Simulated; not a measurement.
# Structural relaxation of a frame of liquid ZrO2 from 3073 K (195 atoms)

Wanted: the relaxed structure of a frame of liquid ZrO2 from 3073 K (195 atoms) and its electronic structure.

Main program and level: unnamed code; Kohn-Sham DFT, PBE, PAW (set soft_2), plane waves.

### Step 1. Set-up

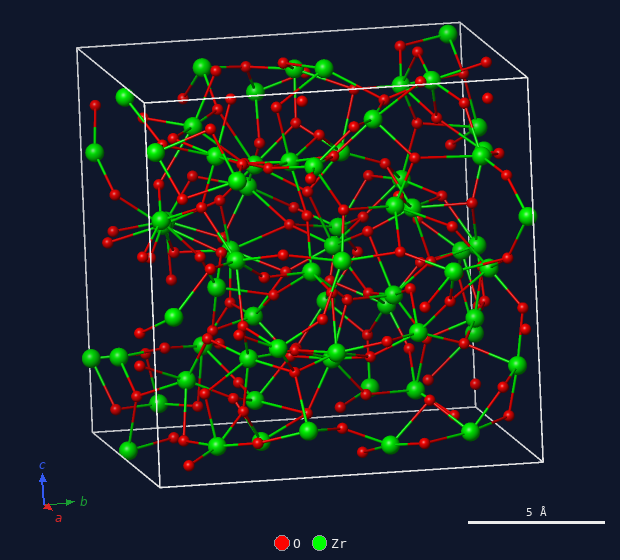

Start, viewed slightly off an axis; oxygen red, zirconium green. Bonds to atoms that aren't drawn are left out. Some periodic images of atoms are drawn too.

The cell holds 195 atoms: 130 O and 65 Zr. Cell: a = 14.398 Å, b = 14.398 Å, c = 14.398 Å, α = 90.0°, β = 90.0°, γ = 90.0°. 195 atoms (130 O, 65 Zr) placed at random at 4.46 g/cm³, melted at 4500 K for 20 ps at fixed volume with the Morse and Coulomb pair potential with partial charges (Pedone, Malavasi, Menziani, Cormack and Segre, J. Phys. Chem. B 110, 11780 (2006)). Snapshot at the end of a hold of 20 ps at 3073 K and fixed volume.

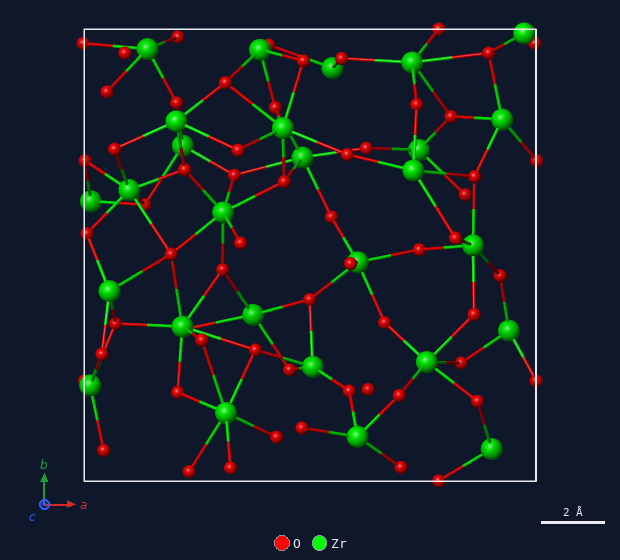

A slice 6 Å thick through the middle of the cell. Bonds to atoms that aren't drawn are left out.

Limits known from the start: The starting topology of bonds comes from the classical model. Only the Γ point is sampled, in a cell whose shortest periodic width is 14 Å.

### Step 2. Single point at the start

A single point comes first, to see the forces before anything moves.

input.yaml

```yaml
crystal:
  lattice:
    - [14.398, 0.0, 0.0]
    - [0.0, 14.398, 0.0]
    - [0.0, 0.0, 14.398]
  atoms:
    - { symbol: O, position: [0.50911, 0.62941, 0.12966] }
    - { symbol: O, position: [0.00054, 0.22159, 0.38166] }
    - { symbol: O, position: [0.60483, 0.98481, 0.74707] }
    - { symbol: O, position: [0.69605, 0.36779, 0.76228] }
    [... 185 atom lines left out ...]
    - { symbol: Zr, position: [0.94391, 0.03345, 0.8608] }
    - { symbol: Zr, position: [0.72605, 0.92642, 0.47018] }
    - { symbol: Zr, position: [0.97389, 0.99089, 0.63597] }
    - { symbol: Zr, position: [0.38896, 0.95466, 0.47892] }
    - { symbol: Zr, position: [0.37173, 0.02839, 0.00376] }
    - { symbol: Zr, position: [0.52565, 0.8305, 0.93612] }
kpoints:
  mp_grid: { grid: [1, 1, 1] }
hamiltonian:
  xc: pbe
scf:
  occupations: { method: fermi_dirac, width: 0.265 }
output:
  forces: true
  stress: true
  populations: true
  dos:
    method: { smearing: { sigma: 0.15 } }
    de: 0.1
    projected: { site_lists: { O: [O], Zr: [Zr] } }
  eigenvalues: true
```

Run with:

```
dft run input.yaml --threads 8 --pin off --max-ram 15872MiB --backend cpu --events-out ev --progress --plain --runs-dir out
```

Elapsed: 2.6 min, on 8 threads of Arm Neoverse V1, shared host; peak memory 6.7 GiB.

Numbers from this run:

* free energy: -345952.2657 eV
* free energy per atom: -1774.1142 eV/atom
* SCF cycles: 13
* pressure: -8.825 GPa
* r.m.s. force component: 1.493 eV/Å
* longest force: 5.561 eV/Å
* Fermi energy: 8.455 eV
* levels partly filled by over 2 per cent: 14
* spilling of the projection: 0.004698

The r.m.s. force component of 1.5 eV/Å and the pressure of -8.8 GPa set the starting point.

Neighbours are counted within 2.82 Å (O-Zr).

Length of the force by element and coordination:

```tsv
element	coordination	atoms	mean length of the force (eV/Å)	spread	least	most
O	all	130	2.10	0.897	0.295	5.26
O	2	25	1.91	0.805	0.486	3.91
O	3	96	2.14	0.941	0.295	5.26
O	4	9	2.15	0.532	0.904	2.81
Zr	all	65	2.90	1.13	0.490	5.56
Zr	5	23	2.82	1.21	0.490	4.77
Zr	6	35	2.87	1.05	1.18	5.56
Zr	7	7	3.27	1.16	1.23	4.93
```

### Step 3. Relaxation

The atoms are relaxed in the fixed cell, aiming at the force tolerance of the input.

input.yaml, the sections that differ from step 2:

```yaml
output:
  forces: true
relax:
  f_tol: 0.03
  max_steps: 200
# crystal, kpoints, hamiltonian, scf: as in step 2
```

Elapsed: 48 min, on 8 threads; peak memory 6.6 GiB.

Relaxation path (22 of 46):

```tsv
step	energy less that of the first step (eV)	largest force component (eV/Å)
1	0.0000	5.4791
3	-43.2488	1.3344
5	-56.3078	0.7635
7	-60.5653	0.6707
10	-62.9738	0.3768
12	-64.7094	0.4070
14	-65.7636	0.1825
16	-66.0209	0.1465
18	-66.1365	0.4750
20	-66.5547	0.2929
22	-67.0306	0.2034
25	-67.1868	0.1848
27	-67.1830	0.2954
29	-67.2348	0.0613
31	-67.2685	0.1550
33	-67.3353	0.1657
35	-67.3814	0.1679
37	-67.5827	0.4194
40	-67.8801	0.2728
42	-67.9185	0.2086
44	-67.9289	0.0643
46	-67.9341	0.0185
```

Relaxation steps 27, 40, 42, 44 were tried and not accepted.

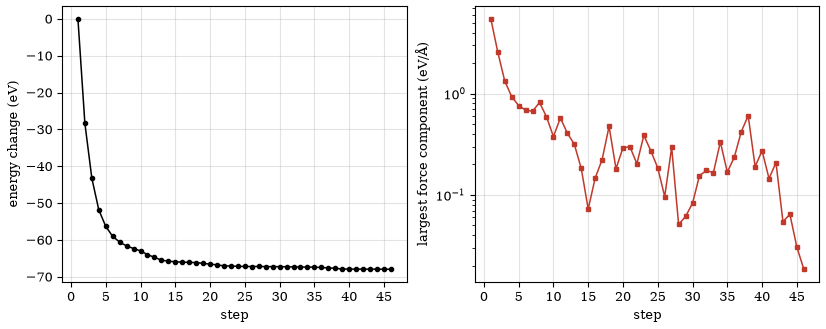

Energy and largest force along the relaxation.

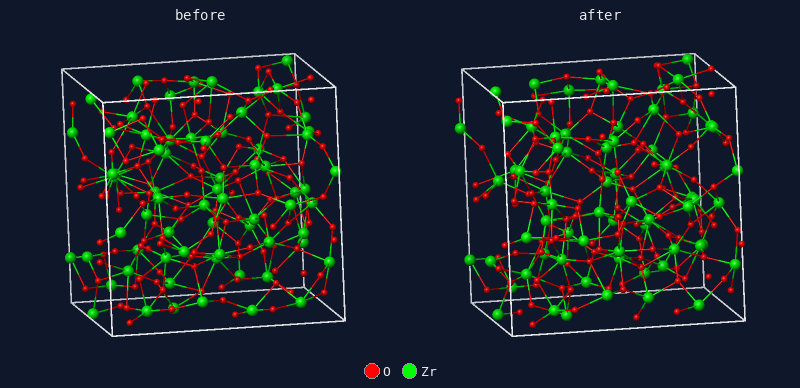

Before and after, at one scale. Bonds to atoms that aren't drawn are left out.

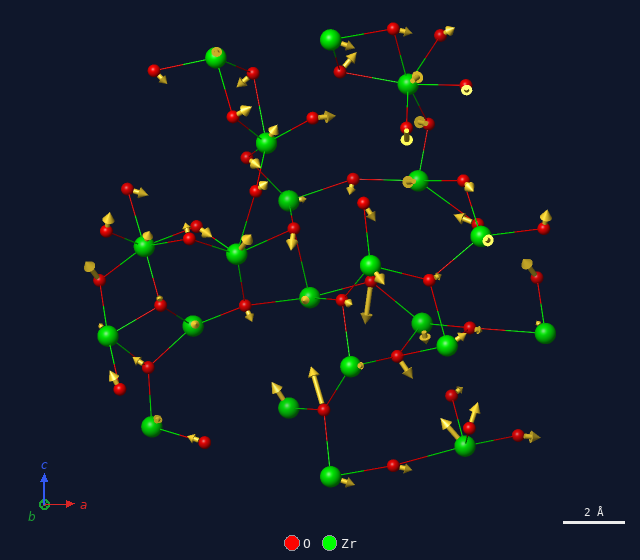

Displacements in the relaxation, scaled; the longest in the cell stands for 1.36 Å. Drawn is a slice 4 Å thick, seen along the normal of the ac plane.

The atoms that moved most (Å):

```tsv
atom	dx	dy	dz	length
O1	-0.360	0.324	1.270	1.360
O56	-0.627	-1.191	-0.049	1.347
O57	-0.075	0.899	-0.990	1.339
O120	-0.158	0.238	-1.285	1.316
O54	-0.406	-1.197	0.068	1.266
O126	-1.084	0.090	-0.553	1.220
Zr142	0.710	0.810	-0.528	1.200
O81	0.860	0.369	0.749	1.199
```

The relaxation changed the energy by -348 meV/atom, and atoms moved by 0.67 Å r.m.s., 1.4 Å at most.

### Step 4. Structure statistics after relaxation

Bonds before and after, by the cutoffs listed below:

```tsv
pair	bonds before	bonds after	mean before (Å)	mean after (Å)	spread before (Å)	spread after (Å)
O-Zr	378	371	2.216	2.141	0.208	0.152
```

Density 4.46 g/cm³, 15.31 Å³ an atom.

g(r), total and by pair (bins of 0.2 Å):

```tsv
r (Å)	total	O-O	O-Zr	Zr-Zr
1.80	0.04	0.00	0.08	0.00
2.00	2.55	0.00	5.74	0.00
2.20	2.04	0.00	4.57	0.00
2.40	0.40	0.05	0.85	0.00
2.60	0.70	1.35	0.23	0.00
2.80	1.09	2.41	0.05	0.00
3.00	1.00	2.17	0.08	0.00
3.20	1.00	1.74	0.17	1.39
3.40	0.97	1.11	0.40	2.67
3.60	0.80	0.93	0.50	1.51
3.80	0.97	0.55	0.96	2.65
4.00	1.06	0.93	1.02	1.76
4.20	1.00	0.80	1.29	0.71
4.40	0.98	0.76	1.31	0.58
4.60	1.05	0.58	1.66	0.51
4.80	1.00	0.72	1.40	0.51
5.00	1.01	0.87	1.23	0.70
5.20	1.01	1.10	1.00	0.71
5.40	1.07	1.29	0.88	0.92
5.60	1.11	1.35	0.85	1.20
5.80	0.96	1.16	0.75	1.05
6.00	1.00	1.17	0.80	1.12
6.20	0.93	1.04	0.80	1.04
6.40	0.94	0.97	0.83	1.27
6.60	0.97	0.91	0.97	1.21
6.80	1.02	0.93	1.08	1.06
7.00	0.97	0.82	1.15	0.84
```

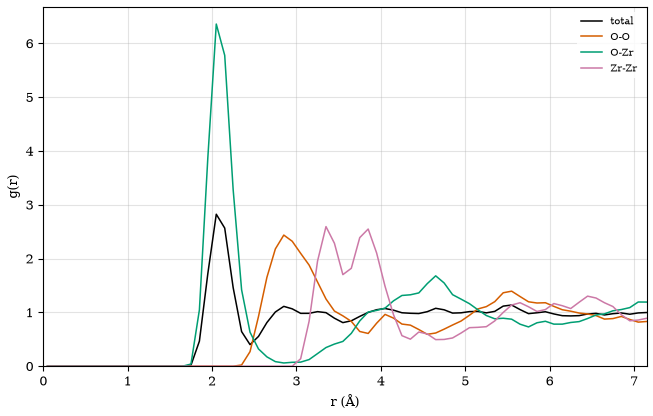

Pair distribution functions, lightly smoothed.

Bonds by pair of elements; cutoffs follow the first minimum of g(r), held within bounds set by covalent radii, and pairs that aren't listed don't count as bonded:

```tsv
pair A-B	cutoff (Å)	bonds	mean length (Å)	spread (Å)	shortest (Å)	B about A	A about B
O-Zr	2.88	371	2.14	0.152	1.89	2.85	5.71
```

How many atoms have how many bonded neighbours:

```tsv
element	mean	2	3	4	5	6	7	8
O	2.85	33	83	14	0	0	0	0
Zr	5.71	0	0	1	24	34	5	1
```

Bond angles, per cent of each kind in bins of 5°:

```tsv
angle (°)	O-Zr-O	Zr-O-Zr
60–65	0.6	0.0
65–70	1.9	0.0
70–75	8.8	0.0
75–80	12.1	0.0
80–85	7.0	0.3
85–90	9.9	1.6
90–95	8.4	4.4
95–100	8.0	13.9
100–105	7.0	16.7
105–110	4.4	10.9
110–115	3.9	6.0
115–120	2.8	6.3
120–125	2.2	5.5
125–130	1.9	6.3
130–135	2.1	6.3
135–140	2.8	6.0
140–145	3.1	3.5
145–150	3.4	4.1
150–155	1.8	3.0
155–160	1.9	2.5
160–165	2.1	1.6
165–170	1.8	1.1
170–175	1.6	0.0
175–180	0.3	0.0
```

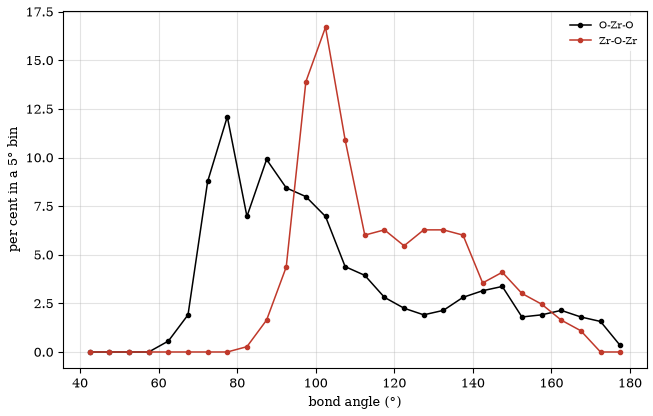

Distributions of the most common bond angles.

Bond angles (no mean is given where the spread exceeds 20°):

```tsv
angle	count	mean (°)	spread (°)
O-Zr-O	889	-	-
Zr-O-Zr	366	118	19.8
```

Bond length by coordination (bonds to H left out):

```tsv
element	coordination	atoms	mean bond length (Å)
O	2	33	1.99
O	3	83	2.15
O	4	14	2.29
Zr	4	1	2.02
Zr	5	24	2.08
Zr	6	34	2.15
Zr	7	5	2.24
Zr	8	1	2.30
```

For some of the pairs, g(r) has its first main peak near 2.8 Å (O-O) and 2.1 Å (O-Zr). By these cutoffs 64 % of O atoms have 3 and 52 % of Zr atoms have 6 bonded neighbours. Bonds at O atoms with 2 neighbours average 1.99 Å, against 2.29 Å at those with 4.

### Step 5. Single point at the relaxed geometry

One more single point at the end of the walk gives the fuller output and checks the residual forces.

input.yaml

```yaml
crystal:
  lattice:
    - [14.398, 0.0, 0.0]
    - [0.0, 14.398, 0.0]
    - [0.0, 0.0, 14.398]
  atoms:
    - { symbol: O, position: [0.48408, 0.65188, 0.2179] }
    - { symbol: O, position: [0.01157, 0.20414, 0.40795] }
    - { symbol: O, position: [0.64951, 0.0084, 0.71027] }
    - { symbol: O, position: [0.71723, 0.40824, 0.77562] }
    [... 185 atom lines left out ...]
    - { symbol: Zr, position: [0.89696, 0.03353, 0.90259] }
    - { symbol: Zr, position: [0.71938, 0.95665, 0.46779] }
    - { symbol: Zr, position: [0.96193, 0.0005, 0.63745] }
    - { symbol: Zr, position: [0.34771, 0.91533, 0.43182] }
    - { symbol: Zr, position: [0.36409, 0.05018, 0.9975] }
    - { symbol: Zr, position: [0.52277, 0.83746, 0.9749] }
kpoints:
  mp_grid: { grid: [1, 1, 1] }
hamiltonian:
  xc: pbe
scf:
  occupations: { method: fermi_dirac, width: 0.265 }
output:
  forces: true
  stress: true
  populations: true
  dos:
    method: { smearing: { sigma: 0.15 } }
    de: 0.1
    projected: { site_lists: { O: [O], Zr: [Zr] } }
  eigenvalues: true
  write_density: true
  write_potential: true
  volumetric_format: npy
  elf: true
```

It took 2.6 min on 8 threads; peak memory 6.6 GiB; 20 min of CPU time.

The program notes that the exchange-correlation potential is rough where the density is thin.

The run gave:

```
free energy                                      : -346020.1998 eV
free energy per atom                             : -1774.4626 eV/atom
SCF cycles                                       : 11
pressure                                         : -2.939 GPa
r.m.s. force component                           : 0.00393 eV/Å
longest force                                    : 0.02473 eV/Å
Fermi energy                                     : 8.43 eV
gap (highest filled to lowest empty level) : 3.17 eV
spilling of the projection                       : 0.004487
```

Löwdin charges by element and coordination (they lack the spilled electrons, 0.036 e an atom on average):

```tsv
element	coordination	atoms	mean charge (e)	spread	least	most
O	all	130	-0.675	0.041	-0.779	-0.567
O	2	33	-0.629	0.0265	-0.689	-0.567
O	3	83	-0.688	0.0314	-0.779	-0.629
O	4	14	-0.712	0.026	-0.755	-0.67
Zr	all	65	1.46	0.0288	1.39	1.51
Zr	4	1	1.48	0	1.48	1.48
Zr	5	24	1.46	0.0299	1.4	1.51
Zr	6	34	1.46	0.0275	1.39	1.50
Zr	7	5	1.46	0.0283	1.42	1.51
Zr	8	1	1.41	0	1.41	1.41
```

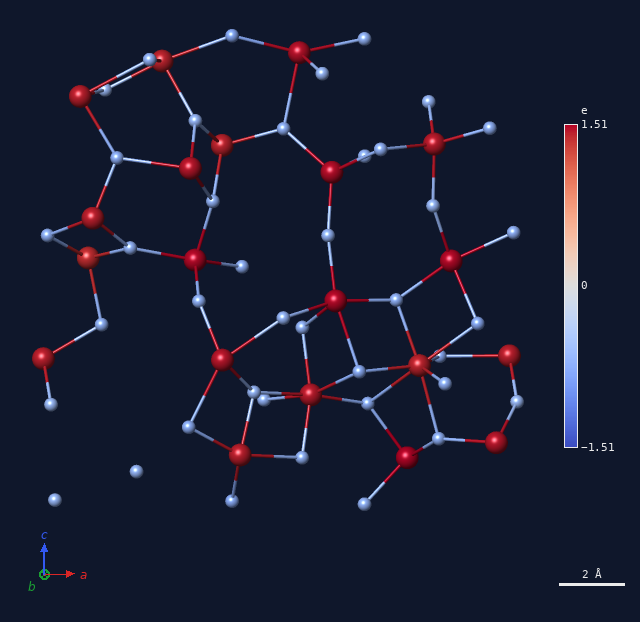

Atoms coloured by Löwdin charge. Drawn is a slice 4 Å thick, seen along the normal of the ac plane. Bonds to atoms that aren't drawn are left out.

Density of states as counts of states in windows of 1 eV (from the Fermi level), total and the larger projections:

```tsv
from (eV)	to (eV)	total	O p	Zr d
-14	-7	0.0	0.0	0.0
-7	-6	18.2	12.4	4.7
-6	-5	171.4	119.7	44.0
-5	-4	185.7	140.5	36.8
-4	-3	197.8	167.6	22.3
-3	-2	186.1	170.3	10.7
-2	-1	20.8	19.6	0.8
-1	1	0.0	0.0	0.0
1	2	13.2	1.3	11.0
2	3	135.2	14.3	110.9
3	4	165.5	24.2	125.8
4	5	135.5	24.7	89.3
```

Between -26 and -14 eV lie 260 more states.

The stored curve holds about 1040 of the 1560 electrons; the rest, give or take the few that broadening carries across the Fermi level, lie in deeper levels below its range.

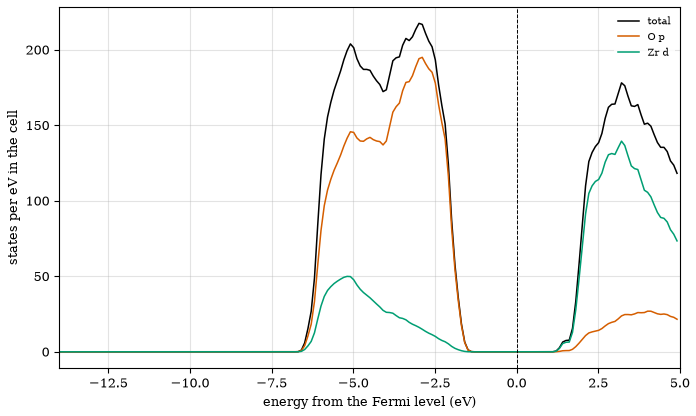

Total and projected density of states, with the broadening of the input.

The levels nearest the highest filled one (over half full), pooled over k-points and spins:

```tsv
level less the highest filled one (eV)	occupation
-0.215	2.00
-0.212	2.00
-0.180	2.00
-0.137	2.00
-0.0873	2.00
0	2.00
3.17	0.008
3.45	0.003
3.55	0.002
3.60	0.002
3.63	0.001
3.64	0.001
```

Mean Löwdin charges: O -0.68, Zr +1.46 e (they miss 0.45 % of the electrons, so they add up to more than the cell's charge). The largest share in the top eV of filled states is O p (94 % of the projected weight), and in the lowest eV of empty states Zr d (85 % of the projected weight).

1 further run on a deliberately doubtful input is not shown.

### Step 6. Summary of results

```
energy change in the relaxation                  : -348.4 meV/atom
r.m.s. displacement                              : 0.669 Å
largest displacement                             : 1.36 Å
free energy per atom                             : -1774.4626 eV/atom
pressure                                         : -2.939 GPa
r.m.s. force component                           : 0.00393 eV/Å
gap (highest filled to lowest empty level) : 3.17 eV
wall time of the 3 DFT runs                      : 53 min
```

Relaxation lowers the energy by 348 meV/atom and moves atoms by 0.67 Å r.m.s.; the r.m.s. force component goes from 1.5 to 0.0039 eV/Å, the pressure goes from -8.8 to -2.9 GPa. By the final cutoffs 34 of 378 bonded pairs parted and 27 joined. First to last step the energy falls by 67.934 eV; the largest move, 1.36 Å, is that of O1, with 2 other atoms within 2 % of it. The O-Zr bonds go from 2.216 Å (spread 0.208) to 2.141 Å (spread 0.152), and their number from 378 to 371. By these cutoffs 64 % of O atoms have 3 and 52 % of Zr atoms have 6 bonded neighbours. Filled and empty levels are parted by 3.17 eV (at Γ alone); a semilocal functional tends to put such gaps too low. In a disordered cell it changes from sample to sample and from frame to frame.

**Limits.** The network of bonds at the start is that of the classical potential that made the cell; in DFT 34 of its 378 bonded pairs passed out of the cutoffs and 27 came within them. The pressure of -2.9 GPa says that the cell would shrink at this level of theory.

[Logs are printed without paths, hosts, clocks, repeated set-up lines and the standing remarks that a program may print on its own settings, such as how far it seeks lower states.]

[Hosts, paths, dates, database ids (printed as entryN), source tags and the programs' standing remarks are cut or masked in the printed files.]
